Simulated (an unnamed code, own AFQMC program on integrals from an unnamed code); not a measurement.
# C2H6Ga (doublet): AFQMC on the coupled-cluster ladder as a fragment species, def2-TZVP

How near does AFQMC come to the top of the ladder for C2H6Ga (doublet)?

The runs use the unnamed code, Gaussian basis, and an in-house AFQMC program on its integrals; all values are calculated; def2-TZVP, frozen cores.

To be run: PBE (unrestricted); CCSD(T) on UHF; CCSD(T) on UHF; r2SCAN (unrestricted); PBE0 (unrestricted); B3LYP (unrestricted); CCSD(T) on UHF; wB97M-V (unrestricted); B2PLYP (unrestricted); Phaseless AFQMC, CISD trial on UHF.

### 1 The system

The geometry is a PBE0/def2-SVP stationary point (not a proven minimum). No spin-orbit coupling is included. The filled d shell of Ga counts as core when cores are frozen.

9 atoms, charge 0, spin multiplicity 2.

Atoms are counted from 1 here; the program's logs count them from 0.

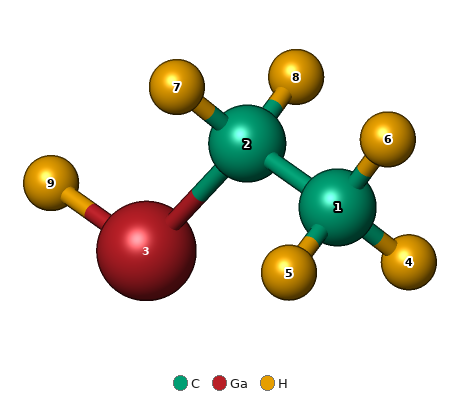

The structure; carbon teal, gallium red, hydrogen amber; atoms are numbered from 1 in the order of the file.

### 2 PBE (unrestricted)

Input file in.yaml:

```yaml
crystal:
  periodic: [false, false, false]
  atoms:
    - {symbol: C, position_ang: [-1.451307, -0.614550, 0.035788]}
    - {symbol: C, position_ang: [-0.035612, -0.909646, 0.506025]}
    - {symbol: Ga, position_ang: [1.323830, 0.557520, 0.398992]}
    - {symbol: H, position_ang: [-1.475798, -0.315848, -1.024108]}
    - {symbol: H, position_ang: [-1.909105, 0.207448, 0.608473]}
    - {symbol: H, position_ang: [-2.112532, -1.491233, 0.141304]}
    - {symbol: H, position_ang: [-0.016430, -1.228301, 1.565428]}
    - {symbol: H, position_ang: [0.415139, -1.746863, -0.059732]}
    - {symbol: H, position_ang: [2.818315, 0.240974, 0.896931]}
basis:
  gaussian: {orbitals: def2-TZVP}
magnetization: {spin_polarized: true, initial_magnetization: 1}
hamiltonian: {xc: {name: PBE}}
output: {orbitals: {seedname: orbitals}}
```

The run is started by

```
> dft run in.yaml --threads 1 --pin off --events-out ev --progress --plain --max-ram 5632MiB --backend cpu
```

The program printed:

```text
Functional definition: PBE
  name "PBE"
  cite "Perdew, Burke & Ernzerhof, Phys. Rev. Lett. 77, 3865 (1996) doi:10.1103/PhysRevLett.77.3865"
  parent pbe
  parameter kappa = 0.804
  parameter beta = 0.06672455060314922
  exchange = pbe_x(kappa = kappa, mu = beta*pi^2/3)
  correlation = pbe_c(beta = beta)
992 factors; their error is unknown
mean field evaluation 1: about -54523.2500 eV, gradient 5.8e1 eV
mean field evaluation 2: about -54419.6849 eV, gradient 1.2e2 eV
mean field evaluation 4: about -54537.7762 eV, gradient 7.5e0 eV
mean field evaluation 8: about -54538.1627 eV, gradient 2.6e-1 eV
mean field evaluation 16: about -54538.1298 eV, gradient 3.5e-4 eV
mean field -54538.12977014 eV, -2004.2393017807 hartree, gradient 1.5e-5 eV, S^2 0.751416; 0 other end points of the search recorded, 0 dependent functions left out
reference -54538.12981438 eV, -2004.2393034062 hartree; 25, 24 occupied and 121, 122 virtual orbitals, 992 factors
Total energy: -54538.12981438 eV, -2004.2393034062 hartree
```

Run time: 4.3 s. Hardware: 1 thread of AMD EPYC 7R13 (Zen 3), shared host; peak memory 4.2 GiB.

From the report: ⟨S²⟩ of the determinant 0.751 (pure doublet: 0.75).

### 3 CCSD(T) on UHF

in.yaml: that of step 2 with these lines changed.

```diff
@@ -15,3 +15,2 @@
 magnetization: {spin_polarized: true, initial_magnetization: 1}
-hamiltonian: {xc: {name: PBE}}
-output: {orbitals: {seedname: orbitals}}
+correlation: {method: ccsd_t, electrons: outside_noble_gas, hamiltonian_folder: ham}
```

The run is started by

```
> dft run in.yaml --threads 1 --pin off --events-out ev --progress --plain --max-ram 16896MiB --backend cuda --devices 0, --max-vram 18GiB
```

The program printed, cut to the lines that bear on the results:

```text
Functional definition: HF
  name "HF"
  cite "Fock, Z. Phys. 61, 126 (1930) doi:10.1007/BF01340294"
  parent pbe
[...]
1012 factors; integrals over basis functions are off by at most 1.2e-3 eV
[...]
mean field -54489.73082207 eV, -2002.4606732449 hartree, gradient 5.0e-6 eV, S^2 0.756612; 1 other end points of the search recorded, 0 dependent functions left out
determinant -54489.73082207 eV, -2002.4606732449 hartree, with singles and doubles -54501.86426801 eV, -2002.9065691589 hartree
determinant -54487.71372530 eV, -2002.3865463058 hartree, with singles and doubles -54500.01934102 eV, -2002.8387693425 hartree
16 core orbitals not correlated: weight in the atoms' cores, before any rotation towards them, 0.994 or more for the frozen orbitals, at most 0.006 for the correlated occupied ones
reference -54489.73082207 eV, -2002.4606732449 hartree; 9, 8 occupied and 121, 122 virtual orbitals, 1012 factors
second order -10.92006190 eV of doubles, -0.00000000 eV of singles
cycle   1  -11.98970282 eV  change   -7.5e-1 eV  update   2.4e-2
[...]
cycle   8  -12.01626557 eV  change   -1.8e-7 eV  update   1.8e-5
perturbative correction -0.43671196 eV, -0.0160488684 hartree
Total energy: -54502.18379959 eV, -2002.9183117280 hartree
```

It took 5 s on 1 × NVIDIA H100 80GB HBM3 with 1 thread of AMD EPYC 7R13 (Zen 3), shared host; peak host memory 4.2 GiB.

From the report: ⟨S²⟩ of the determinant 0.757 (pure doublet: 0.75); correlation -12.4530 eV; T1 0.012; largest double amplitude 0.02.

This run also writes the integrals to the folder ham.

### 4 CCSD(T) on UHF

in.yaml: that of step 3 with these lines changed.

```diff
@@ -13,4 +13,4 @@
 basis:
-  gaussian: {orbitals: def2-TZVP}
+  gaussian: {orbitals: def2-TZVPP}
 magnetization: {spin_polarized: true, initial_magnetization: 1}
-correlation: {method: ccsd_t, electrons: outside_noble_gas, hamiltonian_folder: ham}
+correlation: {method: ccsd_t, electrons: outside_noble_gas}
```

The command is unchanged.

The program printed, cut to the lines that bear on the results:

```text
Functional definition: HF
  name "HF"
  cite "Fock, Z. Phys. 61, 126 (1930) doi:10.1007/BF01340294"
  parent pbe
[...]
1148 factors; integrals over basis functions are off by at most 9.9e-4 eV
[...]
mean field -54489.78061464 eV, -2002.4625030883 hartree, gradient 6.4e-6 eV, S^2 0.756742; 1 other end points of the search recorded, 0 dependent functions left out
determinant -54489.78061464 eV, -2002.4625030883 hartree, with singles and doubles -54502.38117035 eV, -2002.9255649694 hartree
determinant -54487.76333743 eV, -2002.3883695182 hartree, with singles and doubles -54500.52384850 eV, -2002.8573096505 hartree
16 core orbitals not correlated: weight in the atoms' cores, before any rotation towards them, 0.994 or more for the frozen orbitals, at most 0.006 for the correlated occupied ones
reference -54489.78061464 eV, -2002.4625030883 hartree; 9, 8 occupied and 169, 170 virtual orbitals, 1148 factors
second order -11.35839743 eV of doubles, -0.00000000 eV of singles
cycle   1  -12.36232840 eV  change   -9.4e-1 eV  update   2.4e-2
[...]
cycle   8  -12.38928796 eV  change   -5.0e-6 eV  update   1.7e-5
perturbative correction -0.45919398 eV, -0.0168750677 hartree
Total energy: -54502.62909659 eV, -2002.9346760907 hartree
```

Wall time 4.8 s (1 × NVIDIA H100 80GB HBM3 with 1 thread of AMD EPYC 7R13 (Zen 3), shared host); peak host memory 4.2 GiB.

From the report: ⟨S²⟩ of the determinant 0.757 (pure doublet: 0.75); correlation -12.8485 eV; T1 0.011; largest double amplitude 0.02.

### 5 r2SCAN (unrestricted)

in.yaml: that of step 4 with these lines changed.

```diff
@@ -13,4 +13,4 @@
 basis:
-  gaussian: {orbitals: def2-TZVPP}
+  gaussian: {orbitals: def2-TZVP}
 magnetization: {spin_polarized: true, initial_magnetization: 1}
-correlation: {method: ccsd_t, electrons: outside_noble_gas}
+hamiltonian: {xc: {name: r2SCAN}}
```

The run is started by

```
> dft run in.yaml --threads 1 --pin off --events-out ev --progress --plain --max-ram 5632MiB --backend cpu
```

The program printed:

```text
Functional definition: r2SCAN
  name "r2SCAN"
  cite "Furness, Kaplan, Ning, Perdew & Sun, J. Phys. Chem. Lett. 11, 8208 (2020) doi:10.1021/acs.jpclett.0c02405"
  cite "Furness, Kaplan, Ning, Perdew & Sun, J. Phys. Chem. Lett. 11, 9248 (2020) doi:10.1021/acs.jpclett.0c03077"
  parent r2scan
  parameter k0 = 0.174
  parameter k1 = 0.065
  parameter a1 = 4.9479
  exchange = r2scan_x(k0 = k0, k1 = k1, a1 = a1)
  correlation = r2scan_c
992 factors; their error is unknown
mean field evaluation 1: about -54535.5846 eV, gradient 5.1e1 eV
mean field evaluation 2: about -54459.5273 eV, gradient 1.0e2 eV
mean field evaluation 4: about -54547.5180 eV, gradient 3.5e0 eV
mean field evaluation 8: about -54547.6059 eV, gradient 2.1e-1 eV
mean field evaluation 16: about -54547.5722 eV, gradient 7.3e-4 eV
mean field -54547.57220270 eV, -2004.5863047770 hartree, gradient 2.5e-5 eV, S^2 0.753466; 0 other end points of the search recorded, 0 dependent functions left out
reference -54547.57221789 eV, -2004.5863053351 hartree; 25, 24 occupied and 121, 122 virtual orbitals, 992 factors
Total energy: -54547.57221789 eV, -2004.5863053351 hartree
```

It took 10 s on 1 thread of AMD EPYC 7R13 (Zen 3), shared host; peak memory 4.2 GiB.

From the report: ⟨S²⟩ of the determinant 0.753 (pure doublet: 0.75).

### 6 PBE0 (unrestricted)

in.yaml: that of step 5 with these lines changed.

```diff
@@ -15,2 +15,3 @@
 magnetization: {spin_polarized: true, initial_magnetization: 1}
-hamiltonian: {xc: {name: r2SCAN}}
+hamiltonian: {xc: {name: PBE0}}
+output: {orbitals: {seedname: orbitals}}
```

The command is unchanged.

The program printed:

```text
Functional definition: PBE0
  name "PBE0"
  cite "Adamo & Barone, J. Chem. Phys. 110, 6158 (1999) doi:10.1063/1.478522"
  cite "Perdew, Burke & Ernzerhof, Phys. Rev. Lett. 77, 3865 (1996) doi:10.1103/PhysRevLett.77.3865"
  parent pbe
  parameter a = 0.25
  parameter kappa = 0.804
  parameter beta = 0.06672455060314922
  exchange = (1 - a)*pbe_x(kappa = kappa, mu = beta*pi^2/3) + a*exact_x
  correlation = pbe_c(beta = beta)
1037 factors; their error is unknown
mean field evaluation 1: about -54530.2456 eV, gradient 4.5e1 eV
mean field evaluation 2: about -54518.2716 eV, gradient 6.3e1 eV
mean field evaluation 4: about -54539.4255 eV, gradient 3.2e0 eV
mean field evaluation 8: about -54539.6518 eV, gradient 8.8e-2 eV
mean field evaluation 16: about -54539.6518 eV, gradient 1.3e-5 eV
mean field -54539.65181050 eV, -2004.2952357319 hartree, gradient 1.3e-5 eV, S^2 0.752373; 0 other end points of the search recorded, 0 dependent functions left out
reference -54539.65184316 eV, -2004.2952369324 hartree; 25, 24 occupied and 121, 122 virtual orbitals, 1037 factors
Total energy: -54539.65184316 eV, -2004.2952369324 hartree
```

It took 6 s on 1 thread of AMD EPYC 7R13 (Zen 3), shared host; peak memory 4.2 GiB.

From the report: ⟨S²⟩ of the determinant 0.752 (pure doublet: 0.75).

### 7 B3LYP (unrestricted)

in.yaml: that of step 6 with these lines changed.

```diff
@@ -15,3 +15,2 @@
 magnetization: {spin_polarized: true, initial_magnetization: 1}
-hamiltonian: {xc: {name: PBE0}}
-output: {orbitals: {seedname: orbitals}}
+hamiltonian: {xc: {name: B3LYP}}
```

Same command.

The program printed, cut to the lines that bear on the results:

```text
Functional definition: B3LYP
  name "B3LYP"
  cite "Stephens, Devlin, Chabalowski & Frisch, J. Phys. Chem. 98, 11623 (1994) doi:10.1021/j100096a001"
  cite "Becke, Phys. Rev. A 38, 3098 (1988) doi:10.1103/PhysRevA.38.3098"
  cite "Lee, Yang & Parr, Phys. Rev. B 37, 785 (1988) doi:10.1103/PhysRevB.37.785"
  cite "Vosko, Wilk & Nusair, Can. J. Phys. 58, 1200 (1980) doi:10.1139/p80-159"
[...]
1027 factors; their error is unknown
[...]
mean field -54550.92003803 eV, -2004.7093354561 hartree, gradient 3.2e-5 eV, S^2 0.752157; 0 other end points of the search recorded, 0 dependent functions left out
reference -54550.92030695 eV, -2004.7093453386 hartree; 25, 24 occupied and 121, 122 virtual orbitals, 1027 factors
Total energy: -54550.92030695 eV, -2004.7093453386 hartree
```

Wall time 6 s (1 thread of AMD EPYC 7R13 (Zen 3), shared host); peak memory 4.2 GiB.

From the report: ⟨S²⟩ of the determinant 0.752 (pure doublet: 0.75).

### 8 CCSD(T) on UHF

in.yaml: that of step 7 with these lines changed.

```diff
@@ -13,4 +13,4 @@
 basis:
-  gaussian: {orbitals: def2-TZVP}
+  gaussian: {orbitals: "def2-QZVPP.json"}
 magnetization: {spin_polarized: true, initial_magnetization: 1}
-hamiltonian: {xc: {name: B3LYP}}
+correlation: {method: ccsd_t, electrons: outside_noble_gas}
```

The run is started by

```
> dft run in.yaml --threads 1 --pin off --events-out ev --progress --plain --max-ram 16896MiB --backend cuda --devices 0, --max-vram 18GiB
```

The program printed, cut to the lines that bear on the results:

```text
Functional definition: HF
  name "HF"
  cite "Fock, Z. Phys. 61, 126 (1930) doi:10.1007/BF01340294"
  parent pbe
[...]
2323 factors; integrals over basis functions are off by at most 8.4e-4 eV
[...]
mean field -54490.98316792 eV, -2002.5066961061 hartree, gradient 8.1e-6 eV, S^2 0.756839; 1 other end points of the search recorded, 0 dependent functions left out
determinant -54490.98316792 eV, -2002.5066961061 hartree, with singles and doubles -54504.30421699 eV, -2002.9962356300 hartree
determinant -54488.98631930 eV, -2002.4333132729 hartree, with singles and doubles -54502.46684040 eV, -2002.9287132858 hartree
16 core orbitals not correlated: weight in the atoms' cores, before any rotation towards them, 0.994 or more for the frozen orbitals, at most 0.006 for the correlated occupied ones
reference -54490.98316792 eV, -2002.5066961061 hartree; 9, 8 occupied and 358, 359 virtual orbitals, 2323 factors
second order -12.05950854 eV of doubles, -0.00000000 eV of singles
cycle   1  -12.90034716 eV  change    -1.2e0 eV  update   2.7e-2
[...]
cycle   8  -12.94433433 eV  change   -6.3e-7 eV  update   2.0e-5
perturbative correction -0.50464448 eV, -0.0185453427 hartree
Total energy: -54504.43214673 eV, -2003.0009369613 hartree
```

It took 24 s on 1 × NVIDIA H100 80GB HBM3 with 1 thread of AMD EPYC 7R13 (Zen 3), shared host; peak host memory 4.2 GiB.

From the report: ⟨S²⟩ of the determinant 0.757 (pure doublet: 0.75); correlation -13.4490 eV; T1 0.012; largest double amplitude 0.02.

### 9 wB97M-V (unrestricted)

in.yaml: that of step 8 with these lines changed.

```diff
@@ -13,4 +13,5 @@
 basis:
-  gaussian: {orbitals: "def2-QZVPP.json"}
+  gaussian: {orbitals: def2-TZVP}
 magnetization: {spin_polarized: true, initial_magnetization: 1}
-correlation: {method: ccsd_t, electrons: outside_noble_gas}
+hamiltonian: {xc: {name: wB97M-V}}
+output: {orbitals: {seedname: orbitals}}
```

The run is started by

```
> dft run in.yaml --threads 1 --pin off --events-out ev --progress --plain --max-ram 5632MiB --backend cpu
```

The program printed, cut to the lines that bear on the results:

```text
Functional definition: wB97M-V
  name "wB97M-V"
  cite "Mardirossian & Head-Gordon, J. Chem. Phys. 144, 214110 (2016) doi:10.1063/1.4952647"
  cite "Becke, J. Chem. Phys. 107, 8554 (1997) doi:10.1063/1.475007"
  cite "Vydrov & Van Voorhis, J. Chem. Phys. 133, 244103 (2010) doi:10.1063/1.3521275"
  # Of w^i u^j: cxij and so on, Table III.
[...]
  gx(w, u) = 1 - cx + cx01*u + cx10*w
  gss(w, u) = css00 + css04*u^4 + css10*w + css20*w^2 + css43*w^4*u^3
  gos(w, u) = cos00 + cos10*w + (cos20 + cos21*u)*w^2 + (cos60 + cos61*u)*w^6
[...]
      + integral(e_c_pw_mod_opposite_spin*gos(b97_w_opposite, b97_u_opposite)) + vv10(b, c)
1027 factors; their error is unknown
286 factors; integrals over basis functions are off by at most 9.3e-6 eV
[...]
mean field -54544.87358001 eV, -2004.4871322222 hartree, gradient 4.5e-5 eV, S^2 0.752459; 0 other end points of the search recorded, 0 dependent functions left out
reference -54544.87362711 eV, -2004.4871339532 hartree; 25, 24 occupied and 121, 122 virtual orbitals, 1027 factors
Total energy: -54544.87362711 eV, -2004.4871339532 hartree
```

It took 20 s on 1 thread of AMD EPYC 7R13 (Zen 3), shared host; peak memory 4.2 GiB.

From the report: ⟨S²⟩ of the determinant 0.752 (pure doublet: 0.75).

### 10 B2PLYP (unrestricted)

in.yaml: that of step 9 with these lines changed.

```diff
@@ -15,3 +15,3 @@
 magnetization: {spin_polarized: true, initial_magnetization: 1}
-hamiltonian: {xc: {name: wB97M-V}}
-output: {orbitals: {seedname: orbitals}}
+hamiltonian: {xc: {name: B2PLYP}}
+correlation: {electrons: outside_noble_gas}
```

Same command.

The program printed, cut to the lines that bear on the results:

```text
Functional definition: B2PLYP
  name "B2PLYP"
  cite "Grimme, J. Chem. Phys. 124, 034108 (2006) doi:10.1063/1.2148954"
  cite "Becke, Phys. Rev. A 38, 3098 (1988) doi:10.1103/PhysRevA.38.3098"
  cite "Lee, Yang & Parr, Phys. Rev. B 37, 785 (1988) doi:10.1103/PhysRevB.37.785"
[...]
1012 factors; integrals over basis functions are off by at most 1.2e-3 eV
[...]
mean field -54532.02737143 eV, -2004.0150427645 hartree, gradient 5.7e-6 eV, S^2 0.754358; 0 other end points of the search recorded, 0 dependent functions left out
16 core orbitals not correlated: weight in the atoms' cores, before any rotation towards them, 0.988 or more for the frozen orbitals, at most 0.014 for the correlated occupied ones
reference -54532.02754068 eV, -2004.0150489841 hartree; 9, 8 occupied and 121, 122 virtual orbitals, 1012 factors
second order -13.36527357 eV of doubles, -0.00000000 eV of singles
Total energy: -54535.63616454 eV, -2004.1476634651 hartree
```

Run time: 8 s. Hardware: 1 thread of AMD EPYC 7R13 (Zen 3), shared host; peak memory 4.2 GiB.

From the report: ⟨S²⟩ of the determinant 0.754 (pure doublet: 0.75).

### 11 Phaseless AFQMC, CISD trial on UHF

It reads the integrals that the CCSD(T) run on this determinant wrote.

The run is started by

```
> afqmc ham --method phaseless --trial cisd --walkers 700 --populations 10 --least-time 60 --time-step 0.005 --steps-per-block 50 --equilibration-blocks 28 --max-blocks 4000 --target-error 0.00024 --factor-cut 1e-05 --start spin_pure --seed 7575 --release-times 0.24,0.51,0.99,1.5 --release-step 0.03 --release-every 4 --taylor-order 6
```

The program printed:

```text
orbitals 130  electrons 9 8  factors 965 of 1012
reference energy -2002.46067324 Eh
CCSD correlation -0.44158951 Eh in 12 cycles, weight of the determinant in the CISD state 0.8405
energy of the start -2002.901870 Eh
 block  time / (1/Eh)  mean weight  energy / Eh
     1     0.250  0.9987  -2002.893310
     2     0.500  1.0007  -2002.900368
     3     0.750  1.0000  -2002.906053
     4     1.000  0.9991  -2002.912126
     5     1.250  1.0002  -2002.914233
     6     1.500  0.9992  -2002.919730
     7     1.750  0.9997  -2002.919880
     8     2.000  1.0004  -2002.918740
     9     2.250  0.9998  -2002.918027
    10     2.500  1.0013  -2002.915837
    11     2.750  1.0006  -2002.916653
    16     4.000  1.0010  -2002.921175
    21     5.250  1.0001  -2002.920457
    26     6.500  1.0010  -2002.919801
    31     7.750  0.9999  -2002.916792
    36     9.000  0.9993  -2002.920464
    41    10.250  1.0011  -2002.920572
    46    11.500  0.9996  -2002.919394
    51    12.750  1.0002  -2002.918863
    56    14.000  1.0001  -2002.921559
    61    15.250  0.9991  -2002.922628
    66    16.500  1.0004  -2002.922819
    71    17.750  1.0000  -2002.920588
    76    19.000  0.9996  -2002.919581
    81    20.250  1.0006  -2002.919927
    86    21.500  0.9999  -2002.922667
    91    22.750  1.0006  -2002.917824
    96    24.000  1.0003  -2002.919038
   101    25.250  1.0003  -2002.918435
   106    26.500  1.0003  -2002.917627
   111    27.750  0.9999  -2002.917088
   116    29.000  1.0002  -2002.921806
   121    30.250  1.0000  -2002.919024
   126    31.500  0.9996  -2002.920449
   131    32.750  1.0001  -2002.920680
   136    34.000  0.9999  -2002.920404
   141    35.250  1.0001  -2002.917743
   146    36.500  1.0015  -2002.922159
   151    37.750  1.0010  -2002.917520
   156    39.000  1.0000  -2002.918995
   161    40.250  0.9995  -2002.919919
   166    41.500  1.0000  -2002.918345
   171    42.750  1.0008  -2002.919071
   176    44.000  1.0009  -2002.920679
   181    45.250  0.9993  -2002.925615
   186    46.500  0.9995  -2002.919471
   191    47.750  0.9998  -2002.922134
   196    49.000  0.9994  -2002.916221
   201    50.250  1.0010  -2002.916328
   206    51.500  1.0003  -2002.920522
   211    52.750  0.9996  -2002.923023
   216    54.000  1.0000  -2002.921047
   221    55.250  0.9998  -2002.923259
   226    56.500  1.0006  -2002.920028
   231    57.750  1.0005  -2002.918942
   236    59.000  1.0003  -2002.915783
error from the spread of 10 populations
released: time / (1/Eh)  energy / Eh  error  mean overlap
  0.24  -2002.920074  0.000321  0.9944
  0.51  -2002.920024  0.000330  0.9893
  0.99  -2002.920043  0.000279  0.9801
  1.50  -2002.920580  0.000310  0.9636
energy -2002.920150 +/- 0.000232 Eh
```

Energy -54502.2338 ± 0.0063 eV. Caveats: constraint bias not in the error.

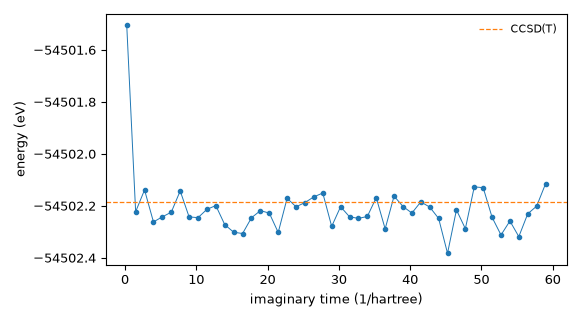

Block energies along the walk.

### 12 AFQMC on the ladder

On the UHF determinant, counted from CCSD(T) (a yardstick, not exact):

| level | energy (eV) | from CCSD(T) (meV) | statistical error (meV) |
| --- | --- | --- | --- |
| HF | -54489.7308 | +12453.0 |  |
| MP2 | -54500.6509 | +1532.9 |  |
| CCSD | -54501.7471 | +436.7 |  |
| CCSD(T) | -54502.1838 | 0.0 |  |
| Phaseless AFQMC, CISD trial, step 0.005, 700 walkers | -54502.2338 | -50.0 | 6.3 |

The functionals' totals stand on their own zeros and serve differences with other points: PBE -54538.130 eV; r2SCAN -54547.572 eV; PBE0 -54539.652 eV; B3LYP -54550.920 eV; wB97M-V -54544.874 eV; B2PLYP -54535.636 eV.

### 13 What came out

| quantity | value |
| --- | --- |
| Phaseless AFQMC, CISD trial on UHF from CCSD(T) | -50.0 ± 6.3 meV |

What this shows: On UHF the phaseless walk with the CISD trial lies -50.0 meV from CCSD(T), 8 times its error bar. Error bars are statistical and leave out the constraint, the time step and what remains of the start.
